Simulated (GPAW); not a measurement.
**Al K ELNES/XANES of AlCr2 (I4/mmm) from DFT**

Aim: the near-edge shape at the Al K edge of AlCr2 (I4/mmm), and what the core hole does to it.

Method: X-ray absorption from dipole matrix elements to empty bands, plane-wave PAW LDA, in GPAW 26.7.0.

### 1. The starting structure

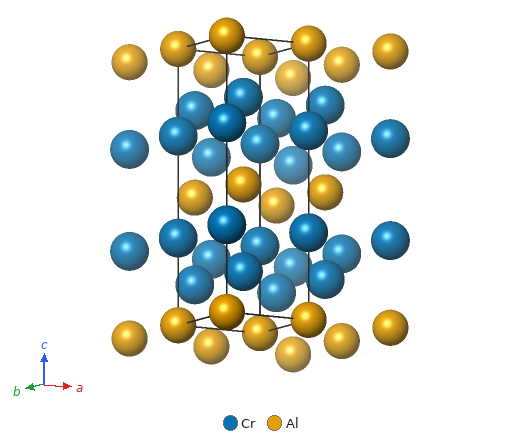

The cell as given, from a free direction (chromium blue, aluminium orange). 2×2×1 cells are drawn. This picture shows the conventional cell, with its axes. Some periodic images of atoms are drawn too.

### 2. Ground state of the crystal

A plain self-consistent run shows whether there is a gap and which moments survive; both decide the set-up of the core-hole run.

File scf.py:

```python
import numpy as np
from ase import Atoms
from ase.parallel import parprint, paropen
from gpaw import GPAW, PW, FermiDirac, Mixer, MixerDif, setup_paths
from gpaw.test import gen
setup_paths.insert(0, '.')
gen('Al', name='nch1s', xcname='LDA', corehole=(1, 0, 0), write_xml=True)
from gpaw.mpi import world
world.barrier()

atoms = Atoms('Cr2Al',
    cell=[[-1.46538967, 1.46538967, 4.31284226],
     [1.46538967, -1.46538967, 4.31284226],
     [1.46538967, 1.46538967, -4.31284226]],
    scaled_positions=[[0.68450727, 0.68450727, 0],
     [0.31549273, 0.31549273, 0],
     [0, 0, 0]],
    magmoms=[3.0, 3.0, 0.0],
    pbc=True)
atoms.calc = calc = GPAW(legacy_gpaw=True, mode=PW(430, force_complex_dtype=True), xc='LDA', setups={2: 'nch1s'},
    kpts={'size': (12, 12, 12), 'gamma': True}, occupations=FermiDirac(0.05),
    charge=0, mixer=MixerDif(0.05, 8, 50), maxiter=150,
    convergence={'density': 0.0001, 'eigenstates': 1e-6}, txt='scf.txt')
energy = atoms.get_potential_energy() + calc.get_reference_energy()
ef = calc.get_fermi_level()
out = dict(energy=energy, fermi=ef, forces=atoms.get_forces().tolist(), magmoms=atoms.get_magnetic_moments().tolist())
parprint(f'all-electron energy {energy:.4f} eV, Fermi level {ef:.4f} eV')
ev = np.array([[calc.get_eigenvalues(k, s) for k in range(len(calc.get_ibz_k_points()))] for s in range(calc.get_number_of_spins())])
out['homo'], out['lumo'], out['counts'] = ev[ev < ef].max(), ev[ev > ef].min(), sorted(set((ev < ef).sum((0, 2)).tolist()))
out['filled'] = (ev[:, 0] < ef).sum(1).tolist()
import json
with paropen('out.json', 'w') as f:
    json.dump(out, f)
```

Started as:

```sh
$ OMP_NUM_THREADS=1 mpirun -n 4 gpaw python scf.py
```

Numbers of over 12 decimals in the logs are rounded to 6 here.

The program printed:

```text
Input parameters:
  convergence: {density: 0.0001,
                eigenstates: 1e-06}
  kpts: {gamma: True,
         size: (12, 12, 12)}
  maxiter: 150
  mixer: {backend: pulay,
          beta: 0.05,
          method: difference,
          nmaxold: 8,
          weight: 50}
  mode: {ecut: 430.0,
         force_complex_dtype: True,
         name: pw}
  occupations: {fixmagmom: False,
                name: fermi-dirac,
                width: 0.05}
  setups: {2: nch1s}

Initialize ...

[... PAW data sets ...]

Reference energy: -63631.788037  # eV

Spin-polarized calculation.
Initial magnetic moment: 6.000000

[... convergence settings ...]
Symmetries present (total): 16
  [... symmetry matrices ...]

1728 k-points: 12 x 12 x 12 Monkhorst-Pack grid + [1/24,1/24,1/24]
163 k-points in the irreducible part of the Brillouin zone
       k-points in crystal coordinates                weights
   0:    -0.00000000   -0.00000000   -0.00000000          1/1728
   1:     0.08333333   -0.08333333   -0.00000000          4/1728
   2:     0.08333333   -0.08333333    0.08333333          4/1728
   3:     0.08333333   -0.00000000   -0.00000000          8/1728
   4:     0.08333333    0.08333333   -0.08333333          2/1728
   5:     0.16666667   -0.16666667   -0.00000000          4/1728
   6:     0.16666667   -0.16666667    0.08333333          8/1728
   7:     0.16666667   -0.16666667    0.16666667          4/1728
   8:     0.16666667   -0.08333333   -0.00000000         16/1728
   9:     0.16666667   -0.08333333    0.08333333          8/1728
          ...
 162:     0.50000000    0.50000000    0.50000000          1/1728

Wave functions: Plane wave expansion
  Cutoff energy: 430.000 eV
  Number of coefficients (min, max): 722, 762
  Pulay-stress correction: 0.000000 eV/Ang^3 (de/decut=0.000000)
  Using FFTW library
  Wavefunction extrapolation:
    Improved wavefunction reuse through dual PAW basis

Occupation numbers: Fermi-Dirac:
  width: 0.0500  # eV

Eigensolver
   Davidson(niter=2)

Densities:
  Coarse grid: 24*24*24 grid
  Fine grid: 48*48*48 grid
  Total Charge: 0.000000

Density mixing:
  Method: difference
  Backend: pulay
  Linear mixing parameter: 0.05
  old densities: 8
  Width of damping distribution: 1.1
  Damping of long wavelength oscillations: 50

[... Hamiltonian set-up ...]
Number of atoms: 3
Number of atomic orbitals: 22
Number of bands in calculation: 17
Number of valence electrons: 15
Bands to converge: occupied

... initialized

Initializing position-dependent things.

Density initialized from atomic densities
Creating initial wave functions:
  17 bands from LCAO basis set

       Cr

       Cr

       Al

Atomic positions and initial magnetic moments

Positions:
   0 Cr    -0.000000    0.000000    5.904344    ( 0.0000,  0.0000,  3.0000)
   1 Cr     0.000000   -0.000000    2.721341    ( 0.0000,  0.0000,  3.0000)
   2 Al     0.000000    0.000000    0.000000    ( 0.0000,  0.0000,  0.0000)

Unit cell:
           periodic     x           y           z      points  spacing
  1. axis:    yes   -1.465390    1.465390    4.312842    24     0.1156
  2. axis:    yes    1.465390   -1.465390    4.312842    24     0.1156
  3. axis:    yes    1.465390    1.465390   -4.312842    24     0.0863

  Lengths:   4.784908   4.784908   4.784908
  Angles:  144.332941 144.332941  51.329719

Effective grid spacing dv^(1/3) = 0.1389

iter:   1   -24.796998                   +6.0018
iter:   2   -25.797933   -0.87  -0.98    +3.3438
iter:   3   -25.957456   -1.27  -1.02    +0.5587
iter:   4   -25.712127   -0.70  -1.13    +0.4820
iter:   5   -25.668081   -1.50  -1.37    +0.3540
iter:   6   -25.668762   -1.73  -1.55    +0.1425
iter:   7   -25.760416   -1.55  -1.74    +0.0905
iter:   8   -25.670184   -1.34  -1.57    +0.0163
iter:   9   -25.664390   -2.09  -2.02    +0.0087
iter:  10   -25.668710c  -2.53  -2.37    +0.0066
iter:  11   -25.664440c  -2.69  -2.17    +0.0052
iter:  12   -25.664847c  -3.00  -2.68    +0.0024
iter:  13   -25.665008c  -3.24  -2.84    +0.0021
iter:  14   -25.665178c  -3.41  -2.83    +0.0017
iter:  15   -25.665190c  -3.77  -2.88    +0.0005
iter:  16   -25.665124c  -3.59  -3.00    +0.0006
[...]
iter:  26   -25.665184c  -4.84  -3.89    -0.0000
iter:  27   -25.665170c  -4.67  -3.47    +0.0000
iter:  28   -25.665168c  -5.35  -3.99    +0.0000
iter:  29   -25.665168c  -5.78  -4.20c   +0.0000
iter:  30   -25.665169c  -5.85  -4.23c   +0.0000
iter:  31   -25.665169c  -5.83  -4.30c   +0.0000
iter:  32   -25.665169c  -6.07c -4.34c   +0.0000

Converged after 32 iterations.

Dipole moment: (-0.000000, 0.000000, -0.000000) |e|*Ang

Total magnetic moment: (0.000000, 0.000000, 0.000005)
Local magnetic moments:
   0 Cr ( 0.000000,  0.000000,  0.000003)
   1 Cr ( 0.000000,  0.000000,  0.000003)
   2 Al ( 0.000000,  0.000000,  0.000000)

Energy contributions relative to reference atoms: (reference = -63631.788037)

Kinetic:        -13.363783
Potential:       +5.769940
External:        +0.000000
XC:             -18.272625
Entropy (-ST):   -0.023334
Local:           +0.212966
SIC:             +0.000000
--------------------------
Free energy:    -25.676836
Extrapolated:   -25.665169

Spin contamination: 0.000005 electrons
Showing only first 2 kpts
                      Up                     Down
 Kpt  Band  Eigenvalues  Occupancy  Eigenvalues  Occupancy
  0     5      9.63981    0.66197      9.63981    0.66195
  0     6      9.63981    0.66197      9.63981    0.66195
  0     7      9.86749    0.02020      9.86750    0.02020
  0     8      9.86749    0.02020      9.86750    0.02020

  1     5      9.07126    0.99999      9.07126    0.99999
  1     6      9.58086    0.86425      9.58086    0.86424
  1     7      9.61917    0.74742      9.61917    0.74741
  1     8     10.23594    0.00001     10.23594    0.00001

Fermi level: 9.67341

No gap
No difference between direct/indirect transitions

Forces in eV/Ang:
  0 Cr    0.00000   -0.00000    0.42939
  1 Cr    0.00000    0.00000   -0.42939
  2 Al   -0.00000   -0.00000    0.00000
Scalar-relativistic atomic LDA calculation for Al (Aluminium, Z=13)
Core hole in 1s state (1s occupation: 2.0)
450 radial gridpoints.
|------------------------------------------------|
|------------------------------------------------|
[... the atom generator's iteration count ...]

Energy contributions:
-------------------------
Kinetic:     +241.907748
XC:           -17.475820
Potential:   -466.184455
-------------------------
Total:       -241.752526

state      eigenvalue         ekin         rmax
-----------------------------------------------
1s^2.0 :   -55.275624    79.068605        0.079
2s^2.0 :    -3.950529    10.716381        0.498
2p^6.0 :    -2.562254     9.904148        0.428
3s^2.0 :    -0.287726     1.129441        2.062
3p^1.0 :    -0.102289     0.654006        2.636
-----------------------------------------------
(units: Bohr and Hartree)

Generating PAW setup
Kinetic energy of the core from tauc = 239.438228
Cutoffs:
rc(s)=2.050
rc(p)=2.050
rc(d)=2.050
rc(vbar)=1.845
rc(comp)=2.050
rc(nct)=2.050

Kinetic energy of the core states: 238.994859
Charge: 0.0
Core electrons: 10.0
Valence electrons: 3.0
Pseudo-core charge: 0.393537
Shape function alpha=2.380
Pseudo-electron charge 3.499916
state    eigenvalue         norm
--------------------------------
3s(2) :    -0.287726     1.053448
*s    :     0.712274
3p(1) :    -0.102289     0.999482
*p    :     0.897711
*d    :     0.000000
--------------------------------

Diagonalizing with gridspacing h=0.050

state   all-electron     PAW
-------------------------------
3s:      -0.287726    -0.287811
3p:      -0.102289    -0.102345
*d:                    0.027274
*f:                    0.064816
-------------------------------
all-electron energy -63657.4532 eV, Fermi level 9.6734 eV
```

Wall time 68 s (4 MPI ranks of Intel Xeon Platinum 8488C (Sapphire Rapids), shared host); peak memory 0.32 GiB; 4.5 min of CPU time.

The mesh shows no gap, so the system is treated as a metal and the core electron is put at the Fermi level (neutral cell).

### 3. Spectrum without a core hole, Al atom 3

Without a hole the spectrum is the empty density of states of the right symmetry on the absorber, weighted by matrix elements. It needs only the small cell and serves as the baseline. The data set with a hole of occupation 0 only carries the core orbital.

The absorber has 8 Cr at 2.61 Å, 2 Cr at 2.72 Å and 4 Al at 2.93 Å (14-fold, site symmetry 4/mmm).

File xas.py:

```python
import numpy as np
from ase import Atoms
from ase.parallel import parprint, paropen
from gpaw import GPAW, PW, FermiDirac, Mixer, MixerDif, setup_paths
from gpaw.test import gen
setup_paths.insert(0, '.')
gen('Al', name='nch1s', xcname='LDA', corehole=(1, 0, 0), write_xml=True)
from gpaw.mpi import world
world.barrier()

atoms = Atoms('Cr2Al',
    cell=[[-1.46538967, 1.46538967, 4.31284226],
     [1.46538967, -1.46538967, 4.31284226],
     [1.46538967, 1.46538967, -4.31284226]],
    scaled_positions=[[0.68450727, 0.68450727, 0],
     [0.31549273, 0.31549273, 0],
     [0, 0, 0]],
    magmoms=[3.0, 3.0, 0.0],
    pbc=True)
atoms.calc = calc = GPAW(legacy_gpaw=True, mode=PW(430, force_complex_dtype=True), xc='LDA', setups={2: 'nch1s'},
    kpts={'size': (16, 16, 16), 'gamma': True}, occupations=FermiDirac(0.1),
    charge=0, mixer=MixerDif(0.05, 8, 50), maxiter=150,
    convergence={'density': 0.0001, 'eigenstates': 1e-6}, txt='scf.txt')
energy = atoms.get_potential_energy() + calc.get_reference_energy()
ef = calc.get_fermi_level()
out = dict(energy=energy, fermi=ef, forces=atoms.get_forces().tolist(), magmoms=atoms.get_magnetic_moments().tolist())
parprint(f'all-electron energy {energy:.4f} eV, Fermi level {ef:.4f} eV')
ev = np.array([[calc.get_eigenvalues(k, s) for k in range(len(calc.get_ibz_k_points()))] for s in range(calc.get_number_of_spins())])
out['homo'], out['lumo'], out['counts'] = ev[ev < ef].max(), ev[ev > ef].min(), sorted(set((ev < ef).sum((0, 2)).tolist()))
out['filled'] = (ev[:, 0] < ef).sum(1).tolist()

from ase.units import Ha
from gpaw.xas import dipole_matrix_elements
nb = int(calc.get_number_of_electrons() / 2) + 35
top = nb
nscf = calc.fixed_density(kpts={'size': (10, 10, 10), 'gamma': True},
    convergence={'eigenstates': 1.0}, txt='nscf.txt')
nscf.diagonalize_full_hamiltonian(nbands=nb)
cell = atoms.cell.array
ops = [cell.T @ U.T @ np.linalg.inv(cell.T) for U in nscf.wfs.kd.symmetry.op_scc]
E = np.arange(-25, 34, 0.1)
fwhm = np.interp(E, [4, 25], [0.9, 3.5])
Y, X, zero, highest = 0, 0, 1e9, 1e9
for spin in range(nscf.get_number_of_spins()):
    wfs = nscf.wfs
    mine = wfs.bd.get_slice()  # this rank's bands
    A = dipole_matrix_elements(wfs.setups[2])
    eps = np.zeros((wfs.kd.nibzkpts, nb))
    d = np.zeros((3, A.shape[1], wfs.kd.nibzkpts, nb), complex)
    for kpt in wfs.kpt_u:
        if kpt.s == spin and 2 in kpt.P_ani:
            eps[kpt.k, mine] = kpt.eps_n * Ha
            d[:, :, kpt.k, mine] = (kpt.weight * wfs.nspins / 2) ** 0.5 * np.inner(A, kpt.P_ani[2])
    world.sum(eps)
    world.sum(d)
    T = np.einsum('amkn,bmkn->abkn', d, d.conj()).real
    T = sum(np.einsum('ai,ijkn,bj->abkn', R, T, R) for R in ops) / len(ops)
    empty = eps > ef
    zero, highest = min(zero, eps[empty].min()), min(highest, eps[:, top - 1].min())
    lines = [(eps, T, empty)] if spin == 0 else lines + [(eps, T, empty)]
for eps, T, empty in lines:
    f = np.einsum('aakn->akn', T).reshape(3, -1)
    x = eps.ravel() - zero
    w = np.interp(x, E, fwhm) / 2.35482
    g = np.exp(-0.5 * ((E[:, None] - x) / w) ** 2) / (w * (2 * np.pi) ** 0.5)
    Y = Y + (f * empty.ravel()) @ g.T
    X = X + (f * ~empty.ravel()) @ g.T
out.update(E=E.round(2).tolist(), xas=Y.tolist(), xes=X.tolist(), zero=zero, valid=highest - zero, nk=len(eps), nb=nb)
for i in range(0, len(E), 10):
    parprint(f'{E[i]:7.2f}', *(f'{v:10.3e}' for v in Y[:, i]))
import json
with paropen('out.json', 'w') as f:
    json.dump(out, f)
```

Started as:

```sh
$ OMP_NUM_THREADS=1 mpirun -n 4 gpaw python xas.py
```

The program printed:

```text
Input parameters:
  convergence: {density: 0.0001,
                eigenstates: 1e-06}
  kpts: {gamma: True,
         size: (16, 16, 16)}
  maxiter: 150
  mixer: {backend: pulay,
          beta: 0.05,
          method: difference,
          nmaxold: 8,
          weight: 50}
  mode: {ecut: 430.0,
         force_complex_dtype: True,
         name: pw}
  occupations: {fixmagmom: False,
                name: fermi-dirac,
[...]
3s:      -0.287726    -0.287811
3p:      -0.102289    -0.102345
*d:                    0.027274
*f:                    0.064816
-------------------------------
all-electron energy -63657.4556 eV, Fermi level 9.6858 eV
 -25.00 1.421e-253 1.421e-253 1.241e-252
 -24.00 8.314e-244 8.314e-244 6.869e-243
 -23.00 3.103e-234 3.103e-234 2.422e-233
 -22.00 7.393e-225 7.393e-225 5.438e-224
[...]
32.00  1.467e-05  1.467e-05  1.293e-05
  33.00  1.105e-05  1.105e-05  1.042e-05
[key lines of the parts left out:]
Converged after 36 iterations.
Dipole moment: (0.000000, 0.000000, 0.000000) |e|*Ang
Free energy:    -25.708934
Fermi level: 9.68578
```

It took 3.4 min on 4 MPI ranks; peak memory 0.45 GiB; 13 min of CPU time.

The Al K spectrum, Al atom 3, no core hole (energy from the lowest empty level; intensity scaled to a mean of 1 over the first 20 eV; polarised curves are means over the symmetry-equivalent atoms):

| E (eV) | isotropic | ε ⊥ c | ε ∥ c |
| --- | --- | --- | --- |
| -2.0 | 0.00 | 0.00 | 0.00 |
| -0.5 | 0.02 | 0.03 | 0.01 |
| 1.0 | 0.25 | 0.17 | 0.40 |
| 2.5 | 0.58 | 0.63 | 0.48 |
| 4.0 | 0.51 | 0.56 | 0.41 |
| 5.5 | 0.73 | 0.94 | 0.31 |
| 7.0 | 1.27 | 1.47 | 0.87 |
| 8.5 | 1.40 | 1.43 | 1.33 |
| 10.0 | 1.32 | 1.28 | 1.41 |
| 11.5 | 1.23 | 0.90 | 1.90 |
| 13.0 | 1.24 | 1.10 | 1.50 |
| 14.5 | 1.29 | 1.42 | 1.05 |
| 16.0 | 1.17 | 1.25 | 1.02 |
| 17.5 | 1.08 | 1.08 | 1.07 |
| 19.0 | 1.07 | 1.06 | 1.10 |
| 20.5 | 0.97 | 0.98 | 0.97 |
| 22.0 | 0.84 | 0.87 | 0.78 |
| 23.5 | 0.69 | 0.68 | 0.69 |
| 25.0 | 0.65 | 0.59 | 0.78 |
| 26.5 | 0.69 | 0.62 | 0.84 |

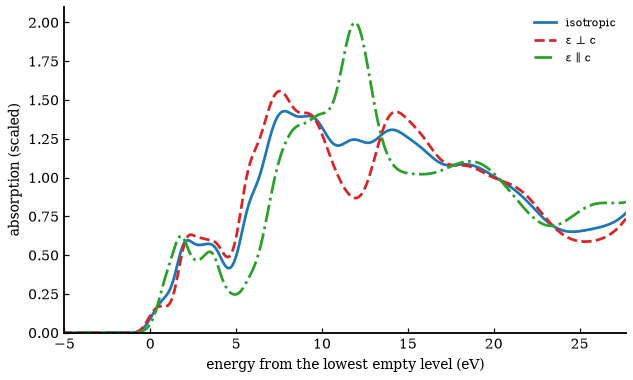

The Al K edge, Al atom 3, no core hole: main maxima at 2.2, 7.8 and 14.1 eV.

Main maxima below 24 eV (height): 2.2 eV (0.60), 7.8 eV (1.43) and 14.1 eV (1.31). A K edge sees empty p states on the absorber.

The same matrix elements for filled bands give the Al K emission of Al atom 3 (ground-state approximation; energy from the lowest empty level, largest value 1):

| E (eV) | emission |
| --- | --- |
| -24.0 | 0.00 |
| -22.5 | 0.00 |
| -21.0 | 0.00 |
| -19.5 | 0.00 |
| -18.0 | 0.00 |
| -16.5 | 0.00 |
| -15.0 | 0.00 |
| -13.5 | 0.00 |
| -12.0 | 0.00 |
| -10.5 | 0.00 |
| -9.0 | 0.01 |
| -7.5 | 0.07 |
| -6.0 | 0.16 |
| -4.5 | 0.50 |
| -3.0 | 0.98 |
| -1.5 | 0.85 |
| 0.0 | 0.09 |
| 1.5 | 0.00 |
| 3.0 | 0.00 |

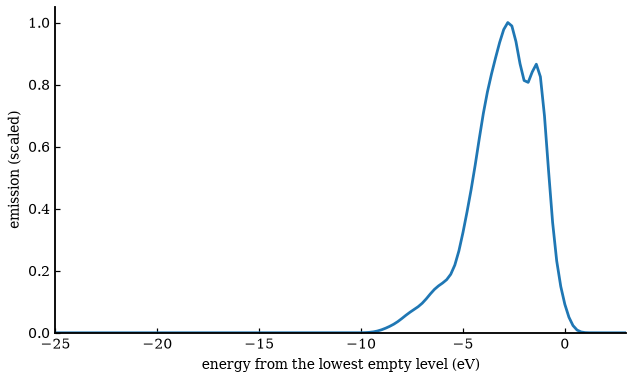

X-ray emission from the filled bands.

Emission maxima: -2.8 eV (1.00).

### 4. Supercell without a hole, the energy reference

The photon energy needs a difference of total energies, so the cell and mesh of the coming hole run are first run without a hole.

Changes to scf.py since step 2:

```diff
@@ -10,13 +10,25 @@
 
-atoms = Atoms('Cr2Al',
-    cell=[[-1.46538967, 1.46538967, 4.31284226],
-     [1.46538967, -1.46538967, 4.31284226],
-     [1.46538967, 1.46538967, -4.31284226]],
-    scaled_positions=[[0.68450727, 0.68450727, 0],
-     [0.31549273, 0.31549273, 0],
-     [0, 0, 0]],
-    magmoms=[3.0, 3.0, 0.0],
+atoms = Atoms('Cr10Al5',
+    cell=[[1.46538967, 4.396169, -4.31284226],
+     [4.396169, -1.46538967, -4.31284226],
+     [-4.396169, 1.46538967, -4.31284226]],
+    scaled_positions=[[0, 0.31549273, 0.31549273],
+     [0.2, 0.51549273, 0.91549273],
+     [0.4, 0.71549273, 0.51549273],
+     [0.6, 0.91549273, 0.11549273],
+     [0.8, 0.11549273, 0.71549273],
+     [0, 0.68450727, 0.68450727],
+     [0.2, 0.88450727, 0.28450727],
+     [0.4, 0.08450727, 0.88450727],
+     [0.6, 0.28450727, 0.48450727],
+     [0.8, 0.48450727, 0.08450727],
+     [0, 0, 0],
+     [0.2, 0.2, 0.6],
+     [0.4, 0.4, 0.2],
+     [0.6, 0.6, 0.8],
+     [0.8, 0.8, 0.4]],
+    magmoms=[3.0, 3.0, 3.0, 3.0, 3.0, 3.0, 3.0, 3.0, 3.0, 3.0, 0.0, 0.0, 0.0, 0.0, 0.0],
     pbc=True)
-atoms.calc = calc = GPAW(legacy_gpaw=True, mode=PW(430, force_complex_dtype=True), xc='LDA', setups={2: 'nch1s'},
-    kpts={'size': (12, 12, 12), 'gamma': True}, occupations=FermiDirac(0.05),
+atoms.calc = calc = GPAW(legacy_gpaw=True, mode=PW(430, force_complex_dtype=True), xc='LDA', setups={10: 'nch1s'},
+    kpts={'size': (4, 4, 4), 'gamma': True}, occupations=FermiDirac(0.1),
     charge=0, mixer=MixerDif(0.05, 8, 50), maxiter=150,
```

Started as:

```sh
$ OMP_NUM_THREADS=1 mpirun -n 4 gpaw python scf.py
```

The program printed:

```text
Input parameters:
  convergence: {density: 0.0001,
                eigenstates: 1e-06}
  kpts: {gamma: True,
         size: (4, 4, 4)}
  maxiter: 150
  mixer: {backend: pulay,
          beta: 0.05,
          method: difference,
          nmaxold: 8,
          weight: 50}
  mode: {ecut: 430.0,
         force_complex_dtype: True,
         name: pw}
  occupations: {fixmagmom: False,
                name: fermi-dirac,
[...]
3s(2) :    -0.287726     1.053448
*s    :     0.712274
3p(1) :    -0.102289     0.999482
*p    :     0.897711
*d    :     0.000000
--------------------------------

Diagonalizing with gridspacing h=0.050

state   all-electron     PAW
-------------------------------
3s:      -0.287726    -0.287811
3p:      -0.102289    -0.102345
*d:                    0.027274
*f:                    0.064816
-------------------------------
all-electron energy -318287.2742 eV, Fermi level 9.6815 eV
[key lines of the parts left out:]
Converged after 44 iterations.
Dipole moment: (-0.000000, -0.000000, -0.000000) |e|*Ang
Free energy:   -128.542977
Fermi level: 9.68148
```

The job ended after 1.8 min (4 MPI ranks; peak memory 0.56 GiB).

Reference energy: -318287.274 eV with the cores included.

(Part 1 of 3 ends here.)

[Banner, clock and machine lines of the logs are left out without a mark of their own.]

[Logs are printed without paths, hosts, clocks, repeated set-up lines and the standing remarks that a program may print on its own settings, such as how far it seeks lower states.]

[Hosts, paths, dates, database ids (printed as entryN), source tags and the programs' standing remarks are cut or masked in the printed files.]

[Lists of maxima count a maximum above −3 eV only where it reaches 4 % of the highest in the window and stands out from its surroundings by 2 % of it (1.5 % where it reaches 55 %); shoulders and weaker maxima are passed over, and of the rest the first, up to two pre-edge ones and the few strongest are named.]
